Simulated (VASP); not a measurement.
# CdGeAs2: the relaxed cell at several levels, part 3 of 3

Which functional gives the lattice of CdGeAs2 as experiment finds it, and is a dearer one worth its cost? LASPH is on for some levels and off for others; the table marks which. The start is a computed cell from the Materials Project.

VASP 6.6.1, plane waves and PAW; the level of theory is named at each step.

So far. Step 4 (Relaxation with PBE): It ends at 26.34 Å³/atom, +4.1 % from the start, with 0.00 GPa left. The conventional cell has a = 6.058 and c = 11.486 Å. Step 5 (Relaxation with r2SCAN): It ends at 25.33 Å³/atom, +0.1 % from the start, with 0.00 GPa left. The conventional cell has a = 5.983 and c = 11.320 Å.

### Step 6. Relaxation with PBE + D3(BJ)

This step: PBE with D3(BJ); plane waves and PAW (Cd, Ge_d, As) (VASP 6.6.1).

A dispersion term adds the long-range attraction that semilocal functionals lack. D3 with Becke-Johnson damping keeps a finite attraction at short range.

Contents of INCAR:

```
SYSTEM = CdGeAs2
PREC = Accurate
ENCUT = 520
EDIFF = 1E-06
NELM = 100
ISMEAR = -1
SIGMA = 0.05
LREAL = .FALSE.
ALGO = Normal
GGA = PE
IVDW = 12
NBANDS = 44
LORBIT = 11
LWAVE = .FALSE.
LCHARG = .FALSE.
KPAR = 8
IBRION = 2
NSW = 60
ISIF = 3
EDIFFG = -0.01
```

Contents of POSCAR:

```
CdGeAs2
1.0
   -2.9888745628      2.9888745628      5.6642966801
    2.9888745628     -2.9888745628      5.6642966801
    2.9888745628      2.9888745628     -5.6642966801
Cd Ge As
2 2 4
Direct
    0.2500000000      0.7500000000      0.5000000000
    0.5000000000      0.5000000000      0.0000000000
    0.0000000000      0.0000000000      0.0000000000
    0.7500000000      0.2500000000      0.5000000000
    0.8750000000      0.3462175700      0.9712175700
    0.6537824300      0.6250000000      0.5287824300
    0.3750000000      0.9037824300      0.0287824300
    0.0962175700      0.1250000000      0.4712175700
```

Contents of KPOINTS:

```
Automatic mesh
0
Gamma
6 6 6
0 0 0
```

The projector-augmented-wave data sets are Cd, Ge_d and As (PBE family, release 64).

Started as:

```sh
mpirun -np 8 vasp_std
```

Log:

```text
[... set-up lines as in an earlier step ...]
 entering main loop
       N       E                     dE             d eps       ncg     rms          rms(c)
[... 15 cycles as in an earlier step ...]
   1 F= -.32573812E+02 E0= -.32573238E+02  d E =-.325738E+02
[...]
2 F= -.32576407E+02 E0= -.32575848E+02  d E =-.259507E-02
[...]
3 F= -.32577229E+02 E0= -.32576683E+02  d E =-.341697E-02
[...]
4 F= -.32577356E+02 E0= -.32576814E+02  d E =-.127011E-03
[...]
5 F= -.32577406E+02 E0= -.32576863E+02  d E =-.177508E-03
[...]
reached required accuracy - stopping structural energy minimisation
```

Elapsed: 1.8 min, on 8 MPI ranks of Intel Xeon 6975P-C (Granite Rapids), shared host; peak memory 5 GiB.

From OUTCAR (step 6):

```text
 Edisp (eV)   -2.68144

 Edisp (eV)   -2.67807

  Total       0.00219     0.00219     0.01524     0.00000     0.00000     0.00000
  in kB       0.01732     0.01732     0.12068     0.00000     0.00000     0.00000
  external pressure =        0.05 kB  Pullay stress =        0.00 kB

 POSITION                                       TOTAL-FORCE (eV/Angst)
 -----------------------------------------------------------------------------------
      2.99087      0.00000      2.82829         0.000000     -0.000000     -0.000000
      0.00000      0.00000      5.65658         0.000000     -0.000000     -0.000000
     -0.00000      0.00000      0.00000         0.000000     -0.000000      0.000000
      0.00000      2.99087      2.82829         0.000000     -0.000000      0.000000
      1.33656      4.48631      1.41415         0.000832     -0.000000      0.000000
      1.49544      1.65431      4.24244         0.000000     -0.000832     -0.000000
      1.65431     -1.49544      7.07073        -0.000832     -0.000000     -0.000000
      1.49544      1.33656     -1.41415         0.000000      0.000832      0.000000
 -----------------------------------------------------------------------------------
    total drift:                               -0.000002     -0.000002     -0.000000

  FREE ENERGIE OF THE ION-ELECTRON SYSTEM (eV)
  ---------------------------------------------------
  free  energy   TOTEN  =       -32.5774064091 eV

  energy  without entropy=      -32.5763203274  energy(sigma->0) =      -32.57686337

[... 2 parts as in an earlier step ...]

[... 2 further parts left out ...]
[key lines of the parts left out:]
E-fermi :   3.0310
```

It ends at 25.30 Å³/atom, under 0.05 % from the start, with 0.01 GPa left. The conventional cell has a = 5.982 and c = 11.313 Å. Against plain PBE, the dispersion term moves a by -1.3 % and c by -1.5 %.

### Step 7. Relaxation with r2SCAN + rVV10

This step: r2SCAN with rVV10; plane waves and PAW (Cd, Ge_d, As) (VASP 6.6.1).

LUSE_VDW switches on a nonlocal correlation term for dispersion.

INCAR: that of step 6 with these lines changed.

```diff
@@ -9,4 +9,8 @@
 ALGO = Normal
-GGA = PE
-IVDW = 12
+METAGGA = R2SCAN
+LUSE_VDW = .TRUE.
+IVDW_NL = 2
+BPARAM = 11.95
+CPARAM = 0.0093
+LASPH = .TRUE.
 NBANDS = 44
```

POSCAR is that of step 6.

KPOINTS is that of step 6.

Started as:

```sh
mpirun -np 8 vasp_std
```

Log:

```text
[banner, memory and clock lines left out]
running    8 mpi-ranks, on    1 nodes
[...]
[... a notice as in an earlier step ...]

|                                                                             |
|               ----> ADVICE to this user running VASP <----                  |
|                                                                             |
|     You have switched on vdW-DFT.                                           |
|     This routine was written and supplied by Jiri Klimes. We recommend      |
|     that you carefully read and cite the following publications:            |
|       J. Klimes, D.R. Bowler, A. Michelides                                 |
|          J. Phys.: Cond Matt. 22 022201 (2010)                              |
|       J. Klimes, D.R. Bowler, A. Michelides                                 |
|          Phys. Rev. B. 83, 195131 (2011)                                    |
|     and references therein.                                                 |
[...]
Total rVV10 correction in eV:      2.1715952    85.8246778
Total rVV10 correction in eV:      2.1715952    85.8246778
Total rVV10 correction in eV:      2.1715952    85.8246778
Total rVV10 correction in eV:      2.1715952    85.8246778
Total rVV10 correction in eV:      2.1715952    85.8246778
Total rVV10 correction in eV:      2.1715952    85.8246778
Total rVV10 correction in eV:      2.1715928    85.8246778
Total rVV10 correction in eV:      2.1715928    85.8246778
Total rVV10 correction in eV:      2.1715928    85.8246778
Total rVV10 correction in eV:      2.1715928    85.8246778
Total rVV10 correction in eV:      2.1715928    85.8246778
Total rVV10 correction in eV:      2.1715928    85.8246778
Total rVV10 correction in eV:      2.1715928    85.8246778
Total rVV10 correction in eV:      2.1715928    85.8246778
   1 F= -.12578422E+03 E0= -.12578380E+03  d E =-.125784E+03
[... from here on, the cycles between the ionic steps are left out ...]
   2 F= -.12578819E+03 E0= -.12578792E+03  d E =-.396866E-02
   3 F= -.12578891E+03 E0= -.12578860E+03  d E =-.469107E-02
   4 F= -.12578891E+03 E0= -.12578860E+03  d E =-.469055E-02
   5 F= -.12578904E+03 E0= -.12578873E+03  d E =-.129734E-03
   6 F= -.12578912E+03 E0= -.12578880E+03  d E =-.208063E-03
[...]
reached required accuracy - stopping structural energy minimisation
```

It took 21 min on 8 MPI ranks; peak memory 9.4 GiB.

From OUTCAR (step 7):

```text
  Total       -0.0048370     -0.0048370     -0.0365096      0.0000000     -0.0000000      0.0000000
  in kB       -0.0387004     -0.0387004     -0.2921130      0.0000000     -0.0000000      0.0000000
  external PRESSURE =      -0.1231712 kB  Pullay stress =       0.0000000 kB

 POSITION                                       TOTAL-FORCE (eV/Angst)
 -----------------------------------------------------------------------------------
      2.98188     -0.00000      2.81512         0.000000      0.000000     -0.000000
      0.00000      0.00000      5.63024         0.000000      0.000000      0.000000
      0.00000      0.00000     -0.00000         0.000000     -0.000000      0.000000
     -0.00000      2.98188      2.81512         0.000000     -0.000000      0.000000
      1.32157      4.47282      1.40756        -0.008649     -0.000000     -0.000000
      1.49094      1.66031      4.22268         0.000000      0.008649      0.000000
      1.66031     -1.49094      7.03781         0.008649      0.000000      0.000000
      1.49094      1.32157     -1.40756         0.000000     -0.008649     -0.000000
 -----------------------------------------------------------------------------------
    total drift:                                0.000311      0.000311      0.000193

  FREE ENERGIE OF THE ION-ELECTRON SYSTEM (eV)
  ---------------------------------------------------
  free  energy   TOTEN  =      -125.7891182305 eV

  energy  without entropy=     -125.7884788392  energy(sigma->0) =     -125.78879853

[... 2 parts as in an earlier step ...]

[... 2 further parts left out ...]
[key lines of the parts left out:]
E-fermi :   2.9612
```

It ends at 25.03 Å³/atom, -1.1 % from the start, with -0.01 GPa left. The conventional cell has a = 5.964 and c = 11.260 Å. Against plain r2SCAN, the dispersion term moves a by -0.3 % and c by -0.5 %.

### Step 8. Relaxation with BLYP + D3(BJ)

This step: BLYP with D3(BJ); plane waves and PAW (Cd, Ge_d, As) (VASP 6.6.1).

BLYP comes from molecular chemistry and underbinds dense solids.

INCAR: that of step 7 with these lines changed.

```diff
@@ -9,8 +9,12 @@
 ALGO = Normal
-METAGGA = R2SCAN
-LUSE_VDW = .TRUE.
-IVDW_NL = 2
-BPARAM = 11.95
-CPARAM = 0.0093
-LASPH = .TRUE.
+GGA = B5
+ALDAX = 1
+AGGAX = 1
+AGGAC = 1
+ALDAC = 0
+IVDW = 12
+VDW_S6 = 1
+VDW_S8 = 2.6996
+VDW_A1 = 0.4298
+VDW_A2 = 4.2359
 NBANDS = 44
```

POSCAR is that of step 7.

KPOINTS is that of step 7.

Started as:

```sh
mpirun -np 8 vasp_std
```

Log:

```text
[banner, memory and clock lines left out]
running    8 mpi-ranks, on    1 nodes
[...]
[... a notice as in an earlier step ...]

 [... a notice as in an earlier step ...]

 LDA part: xc-table for (Slater(with rela. corr.)+VWN5), standard interpolation
 POSCAR, INCAR and KPOINTS ok, starting setup
[...]
entering main loop
       N       E                     dE             d eps       ncg     rms          rms(c)
DAV:   1     0.711742146417E+03    0.71174E+03   -0.33417E+04  3404   0.265E+03
DAV:   2     0.847038518853E+02   -0.62704E+03   -0.60789E+03  2672   0.816E+02
DAV:   3    -0.194645792165E+02   -0.10417E+03   -0.10240E+03  3000   0.183E+02
DAV:   4    -0.257757819288E+02   -0.63112E+01   -0.62807E+01  3128   0.512E+01
[...]
DAV:  13    -0.247862563478E+02   -0.52112E-05   -0.15403E-05  2628   0.322E-02    0.788E-03
DAV:  14    -0.247862541931E+02    0.21547E-05   -0.61660E-06  2884   0.215E-02    0.108E-03
DAV:  15    -0.247862541847E+02    0.83983E-08   -0.15172E-06  1872   0.516E-03
   1 F= -.30840006E+02 E0= -.30839429E+02  d E =-.308400E+02
[... from here on, the cycles between the ionic steps are left out ...]
   2 F= -.30847356E+02 E0= -.30846789E+02  d E =-.735061E-02
   3 F= -.30847355E+02 E0= -.30846788E+02  d E =-.734913E-02
   4 F= -.30849049E+02 E0= -.30848496E+02  d E =-.169448E-02
   5 F= -.30849322E+02 E0= -.30848776E+02  d E =-.196758E-02
[...]
reached required accuracy - stopping structural energy minimisation
```

Elapsed: 3.6 min, on 8 MPI ranks; peak memory 5 GiB.

Parts of OUTCAR (step 8):

```text
 Edisp (eV)   -5.98849

 Edisp (eV)   -5.99805

  Total       0.01371     0.01371     0.02866     0.00000    -0.00000     0.00000
  in kB       0.10770     0.10770     0.22506     0.00000    -0.00000     0.00000
  external pressure =        0.15 kB  Pullay stress =        0.00 kB

 POSITION                                       TOTAL-FORCE (eV/Angst)
 -----------------------------------------------------------------------------------
      2.99935      0.00000      2.83481        -0.000000      0.000000     -0.000000
      0.00000      0.00000      5.66961        -0.000000      0.000000     -0.000000
     -0.00000      0.00000      0.00000        -0.000000      0.000000     -0.000000
      0.00000      2.99935      2.83481        -0.000000      0.000000      0.000000
      1.34419      4.49902      1.41740         0.005675      0.000000     -0.000000
      1.49967      1.65515      4.25221        -0.000000     -0.005675     -0.000000
      1.65515     -1.49967      7.08701        -0.005675      0.000000     -0.000000
      1.49967      1.34419     -1.41740        -0.000000      0.005675     -0.000000
 -----------------------------------------------------------------------------------
    total drift:                                0.000007      0.000007      0.000004

  FREE ENERGIE OF THE ION-ELECTRON SYSTEM (eV)
  ---------------------------------------------------
  free  energy   TOTEN  =       -30.8493222493 eV

  energy  without entropy=      -30.8482291687  energy(sigma->0) =      -30.84877571

[... 2 parts as in an earlier step ...]

[... 2 further parts left out ...]
[key lines of the parts left out:]
E-fermi :   3.3990
```

It ends at 25.50 Å³/atom, +0.8 % from the start, with 0.01 GPa left. The conventional cell has a = 5.999 and c = 11.339 Å.

### Step 9. Relaxation with AM05

This step: AM05; plane waves and PAW (Cd, Ge_d, As) (VASP 6.6.1).

AM05 is built from the electron gas and the surface model, and does well on lattice constants.

INCAR: that of step 8 with these lines changed.

```diff
@@ -9,12 +9,3 @@
 ALGO = Normal
-GGA = B5
-ALDAX = 1
-AGGAX = 1
-AGGAC = 1
-ALDAC = 0
-IVDW = 12
-VDW_S6 = 1
-VDW_S8 = 2.6996
-VDW_A1 = 0.4298
-VDW_A2 = 4.2359
+GGA = AM
 NBANDS = 44
```

POSCAR is that of step 8.

KPOINTS is that of step 8.

Started as:

```sh
mpirun -np 8 vasp_std
```

Log:

```text
[... set-up lines as in an earlier step ...]
 entering main loop
       N       E                     dE             d eps       ncg     rms          rms(c)
DAV:   1     0.698596221376E+03    0.69860E+03   -0.33325E+04  3392   0.264E+03
DAV:   2     0.773819880951E+02   -0.62121E+03   -0.60269E+03  2680   0.812E+02
DAV:   3    -0.257009667675E+02   -0.10308E+03   -0.10102E+03  3016   0.182E+02
DAV:   4    -0.319650351984E+02   -0.62641E+01   -0.62372E+01  3116   0.509E+01
[...]
DAV:  13    -0.311496717820E+02   -0.12288E-04   -0.25944E-05  2616   0.363E-02    0.960E-03
DAV:  14    -0.311496696448E+02    0.21372E-05   -0.14046E-05  2808   0.314E-02    0.982E-04
DAV:  15    -0.311496699433E+02   -0.29854E-06   -0.23437E-06  2456   0.698E-03
   1 F= -.31149670E+02 E0= -.31149104E+02  d E =-.311497E+02
[...]
2 F= -.31153262E+02 E0= -.31152707E+02  d E =-.359236E-02
[...]
3 F= -.31154141E+02 E0= -.31153593E+02  d E =-.447091E-02
[...]
4 F= -.31154897E+02 E0= -.31154349E+02  d E =-.756202E-03
[...]
5 F= -.31154906E+02 E0= -.31154358E+02  d E =-.764960E-03
[...]
reached required accuracy - stopping structural energy minimisation
```

Elapsed: 2.8 min, on 8 MPI ranks; peak memory 5 GiB; 18 min of CPU time.

From OUTCAR (step 9):

```text
  Total       -0.0570796     -0.0570796      0.0669857      0.0000000      0.0000000      0.0000000
  in kB       -0.4533531     -0.4533531      0.5320321      0.0000000      0.0000000      0.0000000
  external PRESSURE =      -0.1248913 kB  Pullay stress =       0.0000000 kB

 POSITION                                       TOTAL-FORCE (eV/Angst)
 -----------------------------------------------------------------------------------
      2.98361      0.00000      2.83257         0.000000     -0.000000      0.000000
      0.00000      0.00000      5.66514         0.000000     -0.000000     -0.000000
     -0.00000      0.00000      0.00000         0.000000     -0.000000      0.000000
      0.00000      2.98361      2.83257         0.000000     -0.000000     -0.000000
      1.33577      4.47541      1.41629         0.003505     -0.000000      0.000000
      1.49180      1.64784      4.24886         0.000000     -0.003505      0.000000
      1.64784     -1.49180      7.08143        -0.003505     -0.000000      0.000000
      1.49180      1.33577     -1.41629         0.000000      0.003505      0.000000
 -----------------------------------------------------------------------------------
    total drift:                               -0.000000     -0.000000      0.000002

  FREE ENERGIE OF THE ION-ELECTRON SYSTEM (eV)
  ---------------------------------------------------
  free  energy   TOTEN  =       -31.1549058180 eV

  energy  without entropy=      -31.1538091884  energy(sigma->0) =      -31.15435750

[... 2 parts as in an earlier step ...]

[... 2 further parts left out ...]
[key lines of the parts left out:]
E-fermi :   2.9845
```

It ends at 25.22 Å³/atom, -0.3 % from the start, with -0.01 GPa left. The conventional cell has a = 5.967 and c = 11.330 Å.

### Step 10. The cells as a table

This step: relaxed cells at several levels; plane waves and PAW (VASP 6.6.1).

No new run; the numbers come from the runs before.

Lengths are those of the conventional cell; cost is the wall time of each run, as given at its step, times its ranks, without the set-up around it; LASPH differs between rows, which moves results and costs too. Results by level, by row:

| level | volume (Å³/atom) | change from the start (%) | a (Å) | c (Å) | cost (core minutes) | LASPH |
| --- | --- | --- | --- | --- | --- | --- |
| LDA | 24.41 | -3.5 | 5.895 | 11.24 | 20.7 | off |
| PBEsol | 25.07 | -0.9 | 5.955 | 11.31 | 21.5 | off |
| PBE | 26.34 | 4.1 | 6.058 | 11.49 | 16.4 | off |
| r2SCAN | 25.33 | 0.1 | 5.983 | 11.32 | 41.6 | on |
| PBE + D3(BJ) | 25.3 | 0 | 5.982 | 11.31 | 14.5 | off |
| r2SCAN + rVV10 | 25.03 | -1.1 | 5.964 | 11.26 | 170 | on |
| BLYP + D3(BJ) | 25.5 | 0.8 | 5.999 | 11.34 | 28.8 | off |
| AM05 | 25.22 | -0.3 | 5.967 | 11.33 | 22 | off |

### Step 11. What came out

```yaml
volume_lda: 24.41 Å³/atom
volume_pbesol: 25.07 Å³/atom
volume_pbe: 26.34 Å³/atom
volume_r2scan: 25.33 Å³/atom
volume_pbe_d3_bj: 25.30 Å³/atom
volume_r2scan_rvv10: 25.03 Å³/atom
volume_blyp_d3_bj: 25.50 Å³/atom
volume_am05: 25.22 Å³/atom
```

What this shows: For CdGeAs2 the levels give volumes between 24.41 Å³/atom (LDA) and 26.34 Å³/atom (PBE), a spread of 7.9 %, while the cost of the finished runs spans a factor of 12. Within 1 % of experiment on every length: LDA, PBEsol, r2SCAN, PBE + D3(BJ) and r2SCAN + rVV10. The nearest, r2SCAN + rVV10, took 12 times the core time of PBE + D3(BJ) and lowers the largest miss from 0.87 to 0.40 %. Thermal and zero-point expansion, often some tenths of a per cent in length, bear on this order: with the measured lengths lowered by an assumed 0.4 % the nearest becomes LDA. The costs hold the number of ionic steps as well as the price of the functional. The closing table has room for seven levels; AM05 stands in the table of levels alone. Adding D3(BJ) to PBE changes the volume by -4.0 % (a by -1.3 % and c by -1.5 %). Adding rVV10 to r2SCAN changes the volume by -1.2 % (a by -0.3 % and c by -0.5 %). Within 0.02 Å all end in space group I-42d; the runs can't lower the symmetry of the start. LASPH is on for some levels and off for others, so differences between them are not the functional's alone. Each is a single relaxation on the plane waves of the start cell, so larger changes of volume carry a basis-set error that was not tested here.

Calculation against experiment:

| quantity | measured | LDA | PBEsol | PBE | r2SCAN | PBE + D3(BJ) | r2SCAN + rVV10 | BLYP + D3(BJ) |
| --- | --- | --- | --- | --- | --- | --- | --- | --- |
| lattice constant a (Å) | 5.9452 | 5.895 (-0.8 %) | 5.955 (+0.2 %) | 6.058 (+1.9 %) | 5.983 (+0.6 %) | 5.982 (+0.6 %) | 5.964 (+0.3 %) | 5.999 (+0.9 %) |
| lattice constant c (Å) | 11.2153 | 11.241 (+0.2 %) | 11.310 (+0.8 %) | 11.486 (+2.4 %) | 11.320 (+0.9 %) | 11.313 (+0.9 %) | 11.260 (+0.4 %) | 11.339 (+1.1 %) |

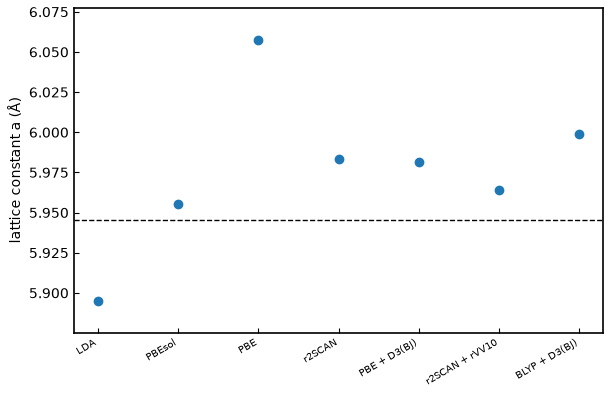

The lattice constant a by level; the dashed line is the measured value.

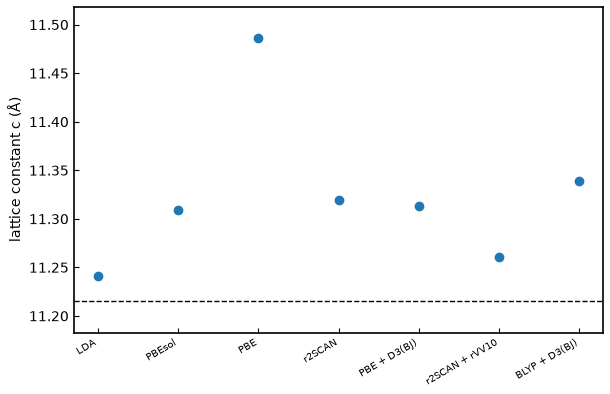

The lattice constant c by level; the dashed line is the measured value.

Measured values from arxiv:1401.4037 (2014).

**Verdict.** For the lattice constant a, of the levels listed nearest comes PBEsol (+0.2 %, good agreement) and farthest PBE (+1.9 %, a clear miss). For the lattice constant c, of the levels listed nearest comes LDA (+0.2 %, good agreement) and farthest PBE (+2.4 %, a clear miss). The grades are ours: good and fair within 0.7 and 1.5 % for the lattice constant a and 0.8 and 2 % for the lattice constant c. Zero-point motion and thermal expansion are not in the computed lattice constants.

[Lines on the potential files, build, host, timing and source positions are cut from VASP's logs without a mark.]

[Logs are printed without paths, hosts, clocks, repeated set-up lines and the standing remarks that a program may print on its own settings, such as how far it seeks lower states.]

[Hosts, paths, dates, database ids (printed as entryN), source tags and the programs' standing remarks are cut or masked in the printed files.]

[A measured line is paired with the nearest computed mode of its activity, which favours agreement.]

[In band tables of VASP the shares of atoms and orbitals are scaled to a sum of 1 inside the atoms' spheres.]
